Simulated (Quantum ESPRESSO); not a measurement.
# GaSb: infrared lines

GaSb, cubic, space group F4̄3m (No. 216), with a = 6.047 Å. The modes were computed with LDA in Quantum ESPRESSO (a plane-wave cutoff of 1252 eV and 8 × 8 × 8 k-points), at the computed lattice constants. Each line is drawn with a width of 6 cm⁻¹, chosen for the plot; the lines are those of transverse modes, and the longitudinal ones of polar modes lie higher.

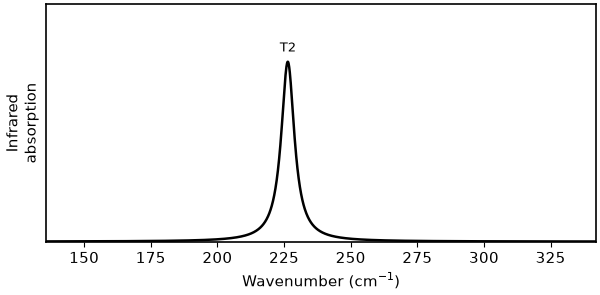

With two atoms in the primitive cell there are 3 optical modes. The two transverse ones lie at 226.4 cm⁻¹; the longitudinal one is lifted by its electric field.

Measured cost of this study's runs, whether or not they are used above (LDA, GaSb, 2 atoms, k-mesh 8×8×8, cutoff 92 Ry), on shared hosts:

| program | run | q-mesh | hardware | wall time |
| --- | --- | --- | --- | --- |
| Quantum ESPRESSO's pw.x | SCF | – | 4 MPI ranks of Intel Xeon 6975P-C (Granite Rapids) | 14 s |
| Quantum ESPRESSO's ph.x | phonons by linear response | 2×2×2 | 4 MPI ranks of Intel Xeon 6975P-C (Granite Rapids) | 36 min |
| Quantum ESPRESSO's dynmat.x | zone-centre modes, IR and Raman | – | 1 thread of Intel Xeon 6975P-C (Granite Rapids) | 0.62 s |

Each time is that of one step. Some steps read the files of earlier runs, which need not all be listed here.

[This study's Quantum ESPRESSO runs used version 7.5.]
